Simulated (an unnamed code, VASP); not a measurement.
## Cross-check of BP between VASP and the unnamed code

One calculation is typed for both programs; each brings its own data sets and cutoff. How far apart do they land? The cell comes out of the VASP series on this material, whose earlier steps may have relaxed, scaled or displaced it; both programs get it as it stands.

Calculated with the unnamed code; plane waves, with VASP 6.6.1 beside it; relaxation of cell and atoms at PBEsol with D3(BJ).

### Step 1. The starting structure

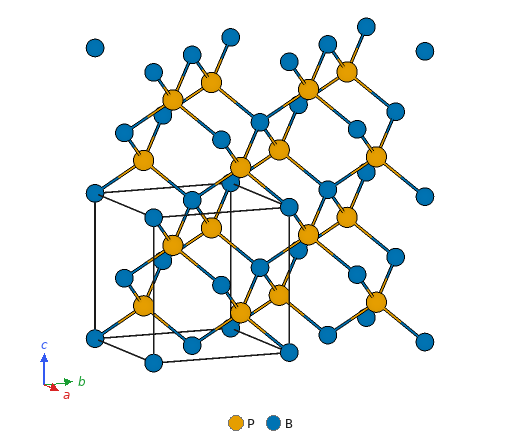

The starting structure, seen slightly off an axis (phosphorus orange, boron blue). 1×2×2 cells are drawn. This picture shows the conventional cell, with its axes. Bonds to atoms that aren't drawn are left out. Some periodic images of atoms are drawn too.

Coordinates:

```xyz
2
Lattice="0.0000 2.2449 2.2449 2.2449 0.0000 2.2449 2.2449 2.2449 0.0000" Properties=species:S:1:pos:R:3 pbc="T T T"
P     3.3674    3.3674    3.3674
B     0.0000    0.0000    0.0000
```

### Step 2. VASP: relaxation of cell and atoms, PBEsol with D3(BJ)

The relaxed volume is the usual yardstick between codes: its relative difference is about their pressure difference at one cell divided by the bulk modulus.

Lines of VASP's logs that name or quote its potential files are left out.

INCAR reads:

```
SYSTEM = BP
PREC = Accurate
ENCUT = 450
EDIFF = 1E-07
NELM = 100
ISMEAR = 0
SIGMA = 0.03
LREAL = .FALSE.
ALGO = Normal
GGA = PS
IVDW = 12
NBANDS = 10
LORBIT = 11
LWAVE = .FALSE.
LCHARG = .FALSE.
KPAR = 2
IBRION = 2
NSW = 50
ISIF = 3
EDIFFG = -0.002
```

POSCAR reads:

```
BP
1.0
    0.0000000000      2.2449498082      2.2449498082
    2.2449498082      0.0000000000      2.2449498082
    2.2449498082      2.2449498082      0.0000000000
P B
1 1
Direct
    0.7500000000      0.7500000000      0.7500000000
    0.0000000000      0.0000000000      0.0000000000
```

KPOINTS reads:

```
Automatic mesh
0
Gamma
8 8 8
0 0 0
```

PAW data sets: P and B (PBE family, release 64).

The run is started by

```sh
$ mpirun -np 2 vasp_std
```

Numbers of over 12 decimals in the logs are rounded to 6 here.

Output:

```text
[banner, memory and clock lines left out]
running    2 mpi-ranks, on    1 nodes
 distrk:  each k-point on    1 cores,    2 groups
 distr:  one band on    1 cores,    1 groups

 POSCAR found type information on POSCAR P B
 POSCAR found :  2 types and       2 ions
|                                                                             |
|               ----> ADVICE to this user running VASP <----                  |
|                                                                             |
|     You enforced a specific xc type in the INCAR file but a different       |
|     [... a line on the potential file left out ...]
|     I HOPE YOU KNOW WHAT YOU ARE DOING!                                     |
|                                                                             |

 LDA part: xc-table for (Slater+PW92), standard interpolation
 POSCAR, INCAR and KPOINTS ok, starting setup
 FFT: planning ... GRIDC
 FFT: planning ... GRID_SOFT
 FFT: planning ... GRID
 WAVECAR not read
 entering main loop
       N       E                     dE             d eps       ncg     rms          rms(c)
DAV:   1     0.566139084226E+01    0.56614E+01   -0.36003E+03   580   0.636E+02
DAV:   2    -0.139878046681E+02   -0.19649E+02   -0.18947E+02   822   0.105E+02
DAV:   3    -0.144418327348E+02   -0.45403E+00   -0.45329E+00   688   0.143E+01
DAV:   4    -0.144437295350E+02   -0.18968E-02   -0.18966E-02   726   0.108E+00
DAV:   5    -0.144437382898E+02   -0.87548E-05   -0.87547E-05   698   0.669E-02    0.736E+00
DAV:   6    -0.137842897648E+02    0.65945E+00   -0.14359E+00   642   0.558E+00    0.395E+00
DAV:   7    -0.136749972762E+02    0.10929E+00   -0.27871E-01   730   0.278E+00    0.124E+00
DAV:   8    -0.136652379555E+02    0.97593E-02   -0.28596E-02   682   0.988E-01    0.190E-01
DAV:   9    -0.136653630908E+02   -0.12514E-03   -0.66240E-04   660   0.191E-01    0.108E-01
DAV:  10    -0.136654225298E+02   -0.59439E-04   -0.12274E-04   690   0.700E-02    0.230E-02
DAV:  11    -0.136654259760E+02   -0.34462E-05   -0.45605E-06   738   0.140E-02    0.256E-02
DAV:  12    -0.136654263283E+02   -0.35230E-06   -0.17627E-06   686   0.657E-03    0.720E-03
DAV:  13    -0.136654263144E+02    0.13917E-07   -0.40899E-08   334   0.152E-03
   1 F= -.14183174E+02 E0= -.14183174E+02  d E =-.141832E+02
 curvature:   0.00 expect dE= 0.000E+00 dE for cont linesearch  0.000E+00
 trial: gam= 0.00000 g(F)=  0.188E-47 g(S)=  0.109E-07 ort = 0.000E+00 (trialstep = 0.100E+01)
 search vector abs. value=  0.110E-07
 reached required accuracy - stopping structural energy minimisation
```

From OUTCAR (step 2):

```text
ion  position               nearest neighbor table
   1  0.750  0.750  0.750-   2 1.94   2 1.94   2 1.94   2 1.94
   2  0.000  0.000  0.000-   1 1.94   1 1.94   1 1.94   1 1.94

  LATTYP: Found a face centered cubic cell.
 ALAT       =     4.4898996164

 Subroutine GETGRP returns: Found 24 space group operations
 (whereof 24 operations were pure point group operations)

The static configuration has the point symmetry T_d .

 Found     29 irreducible k-points:

   k-points           NKPTS =     29   k-points in BZ     NKDIM =     29   number of bands    NBANDS=     10

   dimension x,y,z NGX =    24 NGY =   24 NGZ =   24
   dimension x,y,z NGXF=    48 NGYF=   48 NGZF=   48

   ENCUT  =  450.0 eV  33.07 Ry    5.75 a.u.   5.49  5.49  5.49*2*pi/ulx,y,z

   NELECT =       8.0000    total number of electrons

 k-points in reciprocal lattice and weights: Automatic mesh
   0.00000000  0.00000000  0.00000000       0.002
   0.12500000  0.00000000  0.00000000       0.016
   0.25000000  0.00000000  0.00000000       0.016
   0.37500000  0.00000000  0.00000000       0.016
   0.50000000  0.00000000  0.00000000       0.008
   0.12500000  0.12500000  0.00000000       0.012
   0.25000000  0.12500000  0.00000000       0.047
   0.37500000  0.12500000  0.00000000       0.047
   0.50000000  0.12500000  0.00000000       0.047
[...]
-0.37500000  0.50000000  0.12500000       0.023
  -0.25000000  0.50000000  0.25000000       0.012

 average (electrostatic) potential at core
       1 -80.8037       2 -24.4209

 E-fermi :   7.9225

 k-point     1 :       0.0000    0.0000    0.0000
  band No.  band energies     occupation
      1      -7.9982      2.00000
      2       7.7888      2.00000
      3       7.7888      2.00000
      4       7.7888      2.00000
      5      11.1941      0.00000
      6      11.1941      0.00000
      7      11.1941      0.00000
      8      15.6198      0.00000
      9      19.2539      0.00000
    ...

 k-point     2 :       0.1250    0.0000    0.0000
  band No.  band energies     occupation
      1      -7.7087      2.00000
      2       5.8839      2.00000
      3       7.3438      2.00000
      4       7.3438      2.00000
      5      11.7727      0.00000
      6      11.8074      0.00000
      7      11.8074      0.00000
      8      16.3458      0.00000
      9      19.0268      0.00000
    ...

 k-point     3 :       0.2500    0.0000    0.0000
  band No.  band energies     occupation
      1      -6.8578      2.00000
      2       2.8119      2.00000
      3       6.6357      2.00000
      4       6.6357      2.00000
      5      11.8966      0.00000
      6      12.5766      0.00000
      7      12.5766      0.00000
      8      17.5944      0.00000
      9      18.7616      0.00000
    ...

 Edisp (eV)   -0.51775

  Total      -0.00039    -0.00039    -0.00039     0.00000     0.00000    -0.00000
  in kB      -0.02749    -0.02749    -0.02749     0.00000     0.00000    -0.00000
  external pressure =       -0.03 kB  Pullay stress =        0.00 kB

  energy-cutoff  :      450.00
  volume of cell :       22.63
      direct lattice vectors                 reciprocal lattice vectors
     0.000000000  2.244949808  2.244949808    -0.222722129  0.222722129  0.222722129
     2.244949808  0.000000000  2.244949808     0.222722129 -0.222722129  0.222722129
     2.244949808  2.244949808  0.000000000     0.222722129  0.222722129 -0.222722129

 POSITION                                       TOTAL-FORCE (eV/Angst)
 -----------------------------------------------------------------------------------
      3.36742      3.36742      3.36742         0.000000      0.000000      0.000000
      0.00000      0.00000      0.00000        -0.000000     -0.000000     -0.000000
 -----------------------------------------------------------------------------------
    total drift:                               -0.000000     -0.000000     -0.000000

  FREE ENERGIE OF THE ION-ELECTRON SYSTEM (eV)
  ---------------------------------------------------
  free  energy   TOTEN  =       -14.1831736706 eV

  energy  without entropy=      -14.1831736706  energy(sigma->0) =      -14.18317367

 reached required accuracy - stopping structural energy minimisation

 total charge
# of ion       s       p       d       tot
------------------------------------------
    1        0.990   1.591   0.000   2.580
    2        0.671   1.308   0.000   1.979
--------------------------------------------------
tot          1.660   2.899   0.000   4.559

[... 3 further parts left out ...]
```

CONTCAR:

```
BP
   1.00000000000000
     0.0000000000000000    2.2449498081999999    2.2449498081999999
     2.2449498081999999    0.0000000000000000    2.2449498081999999
     2.2449498081999999    2.2449498081999999    0.0000000000000000
  P               B
     1     1
Direct
     0.7500000000000000    0.7500000000000000    0.7500000000000000
     0.0000000000000000    0.0000000000000000    0.0000000000000000
```

### Step 3. The unnamed code: relaxation of cell and atoms, PBEsol with D3(BJ)

The unnamed code runs on its default PAW (the set named soft_2) files.

The same cell, functional, mesh and smearing now go to the unnamed code, which takes its cutoff from its data sets.

input.yaml reads:

```yaml
crystal:
  lattice:
    - [0.0, 2.2449498082, 2.2449498082]
    - [2.2449498082, 0.0, 2.2449498082]
    - [2.2449498082, 2.2449498082, 0.0]
  atoms:
    - { symbol: P, position: [0.75, 0.75, 0.75] }
    - { symbol: B, position: [0.0, 0.0, 0.0] }
hamiltonian:
  xc: pbesol
  pseudopotentials: { kind: paw }
  dispersion: d3bj
kpoints:
  mp_grid: { grid: [8, 8, 8] }
scf:
  occupations: { method: gaussian, width: 0.03 }
relax:
  f_tol: 0.01
  max_steps: 60
  cell: { stress_tol: 0.05 }
output:
  forces: true
  stress: true
```

The run is started by

```sh
$ dft run input.yaml --threads 4 --pin off --max-ram 9216MiB --backend cpu --events-out ev --progress --plain --runs-dir out
```

Output:

```text
Engine: dft, aarch64-unknown-linux-gnu
Pseudopotentials: kind: paw
Pseudopotential: P, paw, valence charge 5, recommended cutoff 420 eV (normal), P.paw
Pseudopotential: B, paw, valence charge 3, recommended cutoff 420 eV (normal), B.paw
Functional definition: PBEsol
  exchange = pbesol_x
  correlation = pbesol_c
Crystal: 2 atoms, lattice volume = 22.628 Å³
Basis set: ecut = 420 eV, 459 PW (Γ), exchange–correlation on 48×48×48 points (8 copies of the dense FFT grid, shifted against one another)
Bands: 8, of which v1, the nominal top of the filled ones, is band 4 counted from 1 (3 counted from 0)
Symmetry: 24 space group operations
Space group: F-43m (ITA 216), of the structure as read, at distance tolerance 2.8e-5 Å
k-points: 29 of 512 (time reversal used)
Non-local potential: P, projectors of the file, l = 0: 2, l = 1: 2, l = 2: 2
Non-local potential: B, projectors of the file, l = 0: 2, l = 1: 2, l = 2: 1
PAW form: soft (Blöchl's): semilocal exchange-correlation on the pseudo side does not see the compensation charge
PAW frozen core: P, regenerated for the run's functional, and the local potential with it (the file was generated under x = pbe(κ = 0.804, μ = 0.219515), c = pbe(β = 0.066725))
PAW frozen core: B, regenerated for the run's functional, and the local potential with it (the file was generated under x = pbe(κ = 0.804, μ = 0.219515), c = pbe(β = 0.066725))
PAW one-centre angular grid: P, 110 points (default); XC on 64 Gauss nodes
PAW one-centre angular grid: B, 110 points (default); XC on 64 Gauss nodes
Initial density: superposition of atomic densities (neutral atoms: chi_scale 0, normalization atom), corrected by the library's trained network
Initial wavefunctions: pseudopotential atomic-orbital guess
Functional: x = pbesol(κ = 0.804, μ = 0.123457), c = pbesol(β = 0.046)
SCF iter   1: F=—  HF=-894.101321 eV  |F-HF|=—  |Δ(HF+E_count)|=         —  Δρ=4.63e-3  dr2=5.79e-3  ethr=1.77e-3  ⟨swp⟩=6.2  Hψ=2141  notcnv=0
preconditioner: auto → none  [insulator: Δε(μ)=1.095 eV  Ē_g=12.989 eV  σ=0.030 eV  W_gap=1.00  n_scr=0 (ndim 8)  ℏωp=22.1 eV  f_vac=0.000  D(μ)=0.00/eV (n_scr^D=0)  ε∞_Penn≈3.9]
SCF iter   2: F=—  HF=-894.099976 eV  |F-HF|=—  |Δ(HF+E_count)|=   1.34e-3  Δρ=1.65e-3  dr2=6.41e-4  ethr=7.24e-5  ⟨swp⟩=2.5  Hψ=628  notcnv=0
SCF iter   3: F=—  HF=-894.099831 eV  |F-HF|=—  |Δ(HF+E_count)|=   1.45e-4  Δρ=5.44e-4  dr2=5.70e-5  ethr=8.01e-6  ⟨swp⟩=2.4  Hψ=348  notcnv=0
SCF iter   4: F=—  HF=-894.099832 eV  |F-HF|=—  |Δ(HF+E_count)|=   9.01e-7  Δρ=1.26e-4  dr2=1.81e-6  ethr=7.12e-7  ⟨swp⟩=2.0  Hψ=348  notcnv=0
SCF iter   5: F=—  HF=-894.099833 eV  |F-HF|=—  |Δ(HF+E_count)|=   1.02e-6  Δρ=2.91e-5  dr2=2.39e-7  ethr=2.27e-8  ⟨swp⟩=2.5  Hψ=344  notcnv=0
SCF iter   6: F=-894.099833 eV  HF=-894.099833 eV  |F-HF|=1.52e-8  |Δ(HF+E_count)|=   7.18e-8  Δρ=8.93e-6  dr2=2.11e-8  ethr=1.25e-9  ⟨swp⟩=4.0  Hψ=693  notcnv=0
SCF 1 converged in 6 iterations: F = -894.099833 eV  dr2 = 2.11e-8
  greatest PAW one-centre occupation: 0.773 electrons in one spin orbital (limit 2), on the P atom at site 0 (counted from 0), in its partial waves of l = 0
relax step   1: F+E_penalty+E_count = -894.09983300 eV  Δ(F+E_penalty+E_count) = +0.000e0 eV  max|allowed force component| = 2.961e-16 eV/Å  Δτ_max = 0.0000 Å  P = -0.145 GPa  Ω = 22.628 Å³  (6 SCF iters, dr2 threshold 1.00e-7 eV, accepted)
[...]
relax step   2: F+E_penalty+E_count = -894.09984859 eV  Δ(F+E_penalty+E_count) = -1.559e-5 eV  max|allowed force component| = 1.295e-16 eV/Å  Δτ_max = 0.0000 Å  P = -0.066 GPa  Ω = 22.618 Å³  energy of the carried Pulay correction = +8.981e-6 eV  (3 SCF iters, dr2 threshold 5.28e-8 eV, accepted)
[...]
relax step   3: F+E_penalty+E_count = -894.09985787 eV  Δ(F+E_penalty+E_count) = -9.283e-6 eV  max|allowed force component| = 8.327e-17 eV/Å  Δτ_max = 0.0000 Å  P = -0.000 GPa  Ω = 22.610 Å³  energy of the carried Pulay correction = +1.653e-5 eV  (3 SCF iters, dr2 threshold 1.10e-8 eV, accepted)
[...]
relax step   4: F+E_penalty+E_count = -894.09985787 eV  Δ(F+E_penalty+E_count) = -9.393e-10 eV  max|allowed force component| = 6.476e-17 eV/Å  Δτ_max = 0.0000 Å  P = -0.001 GPa  Ω = 22.610 Å³  stress off target by 8.91e-4 GPa  SCF on the basis re-selected at this cell (its energy is not comparable with the rows above)  (4 SCF iters)
basis re-selected at this cell: Δ(F+E_penalty+E_count) = -9.393e-10 eV, ΔP = -0.001 GPa vs the last step (what re-selecting the basis moved, of the pressure what is left beyond the Pulay correction that the steps carried, after the strain that the cell walked since its last selection, with what the two solves' SCF thresholds leave and, on support functions, any second-order correction that the steps lacked; it is no  [...]
SCF converged after 4 iterations
Free energy (F): -894.099858 eV
Harris-Foulkes:  -894.099858 eV  (|F-HF|=6.37e-12)
Internal energy: -894.099858 eV  (E = F + TS)
E sigma→0 (E₀):  -894.099858 eV
Fermi energy:    10.240989 eV
--- Per-component energies (eV) ---
  E_band       = 24.284457
  E_kinetic    = 123.066015
  E_local      = -65.395077  (includes V_loc(G=0)·N_el)
  E_nonlocal   = 45.436782
  E_hartree    = 16.341355
  E_xc         = -94.753451
  E_vxc        = -101.079972  (∫ρ·V_xc dr)
  E_paw        = -629.709267  (= ΣΔE_a)
  E_vpaw       = -10.425995  (= ΣTr[D̂ρ^β])
  E_aug_tail   = 0.000000  (compensation charges beyond the density's cutoff)
  E_ewald      = -288.628713
  E_disp       = -0.518308  (pairwise vdW)
  E_core_change = 0.060807  (= ΣΔE_core)
  E_smearing   = -0.000000  (= −TS)
  E_closure    = 0.000000  (closes the sum)
  Σ components = -894.099858   (vs F -894.099858, Δ=0.00e0)
--- Forces (eV/Å), atoms counted from 1 ---
  atom   1  P      0.00000000     0.00000000     0.00000000
  atom   2  B     -0.00000000     0.00000000     0.00000000
  max |Σ_I F_I| component: 1.94e-16 eV/Å
--- Stress (GPa, compression-positive) ---
       -0.000891       0.000000       0.000000
        0.000000      -0.000891       0.000000
        0.000000       0.000000      -0.000891
  P = ⅓ Tr σ = -0.0009 GPa (-0.009 kbar)
--- Relaxed structure (3 steps of the walk, 3 accepted, 1 SCFs on fresh bases) ---
  F+E_penalty+E_count = -894.09985787 eV   max|allowed force component| = 6.476e-17 eV/Å   (the final SCF, on the basis selected at the relaxed cell)
  cell:  # Å, volume = 22.6097 Å³
    - [0, 2.244338, 2.244338]
    - [2.244338, 0, 2.244338]
    - [2.244338, 2.244338, 0]
  atoms:
    - { symbol: P, position: [0.75, 0.75, 0.75] }
    - { symbol: B, position: [0, 0, 0] }
```

It took 1.4 s on 4 threads of Arm Neoverse V2, shared host; peak memory 0.27 GiB; 3 s of CPU time.

### Step 4. Differences

Known differences besides the PAW data sets themselves: both relaxations stop at a tolerance, which leaves soft axes loose, and VASP keeps its plane-wave basis; the cutoff is 420 eV in the unnamed code and 450 eV in VASP; the unnamed code makes its cores anew for this functional, VASP keeps those of its PBE data sets; VASP leaves aspherical gradient terms in its spheres out (LASPH is not set), the unnamed code keeps them; the unnamed code adds a Pulay correction to the stress that steers its cell, VASP none. Total energies have different zeros and are not compared.

The two programs side by side:

| quantity | unnamed code | VASP | difference |
| --- | --- | --- | --- |
| volume (Å³) | 22.61 | 22.63 | -0.08 % |
| edge a after relaxation, in the typed setting (Å) | 3.174 | 3.175 | -0.03 % |

The walks stopped with 0.00 GPa left in the unnamed code and 0.00 GPa in VASP; each walk ends within a tolerance, so the volume difference is uncertain by about these residues over the bulk modulus, most in soft cells.

### Step 5. Results

| Item | Value |
| --- | --- |
| difference in volume (relaxation of cell and atoms, PBEsol with D3(BJ)) | -0.082 % |

The difference in volume is -0.082 % (relaxation of cell and atoms, PBEsol with D3(BJ)), within the 1.2 % picked in this series as the mark of a large difference, as far as the stopping tolerances let one tell. Differences of this kind measure data sets and numerical settings, not the functional's error against experiment.

[Lines on the potential files, build, host, timing and source positions are cut from VASP's logs without a mark.]

[Logs are printed without paths, hosts, clocks, repeated set-up lines and the standing remarks that a program may print on its own settings, such as how far it seeks lower states.]

[Hosts, paths, dates, database ids (printed as entryN), source tags and the programs' standing remarks are cut or masked in the printed files.]
